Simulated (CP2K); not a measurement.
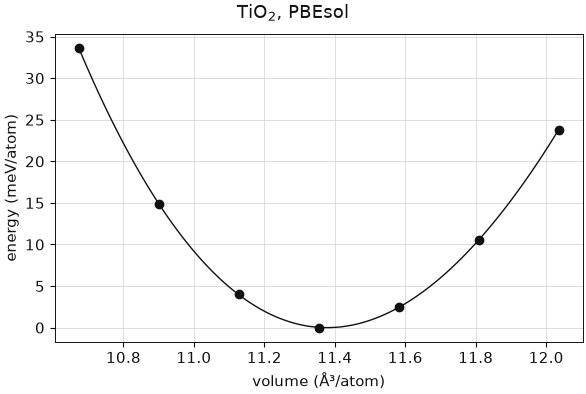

The figure shows the energy against volume for TiO₂, space group I4_1/amd (No. 141).

Starting cell:
```
CELL_PARAMETERS angstrom
5.45820 0.00000 0.00000
2.83460 4.66444 0.00000
-4.14640 -2.33222 2.67583
ATOMIC_POSITIONS crystal
Ti 0.75000 0.25000 0.50000
Ti 0.00000 0.00000 0.00000
O 0.79190 0.79190 0.00000
O 0.54190 0.04190 0.50000
O 0.95810 0.45810 0.50000
O 0.20810 0.20810 0.00000
```

Calculation (CP2K 2026.2): DFT in Gaussian orbitals with a plane-wave density, no spin polarisation; energies at scaled volumes of the given cell, shape and fractions fixed, counted from the fit's minimum, third-order Birch-Murnaghan fit. Level: PBEsol.

| setting | value |
| --- | --- |
| k mesh | 10×10×10 |
| occupations | Fermi–Dirac |
| smearing width | 0.05 eV |
| potentials | GTH PBE with UZH TZVP basis |
| density cutoff | 8163 eV |
| program settings | ngrids 4, basis sets Ti TZVP-MOLOPT-PBE-GTH-q12, basis sets O TZVP-MOLOPT-PBE-GTH-q6, cutoff ry 600 Ry, rel cutoff ry 60 Ry |

From this curve and the settings, what does the calculation give for the pressure at the same points?

The pressure falls from 16.17 GPa at volume 10.67 Å³/atom to −11.02 GPa at 12.04 Å³/atom, and changes sign near 11.38 Å³/atom.

| volume (Å³/atom) | pressure (GPa) |
| --- | --- |
| 10.67 | 16.17 |
| 10.90 | 10.37 |
| 11.13 | 5.14 |
| 11.35 | 0.44 |
| 11.58 | −3.79 |
| 11.81 | −7.60 |
| 12.04 | −11.02 |

Keep in mind: shape and atomic fractions are frozen while scaling, which makes layered, chain and framework solids too stiff.

Cost: the PBEsol equation of state behind this (6 atoms in its input) took 31 min of wall time on 4 threads of AMD EPYC 7571. The host was shared with other jobs, which can slow a run.
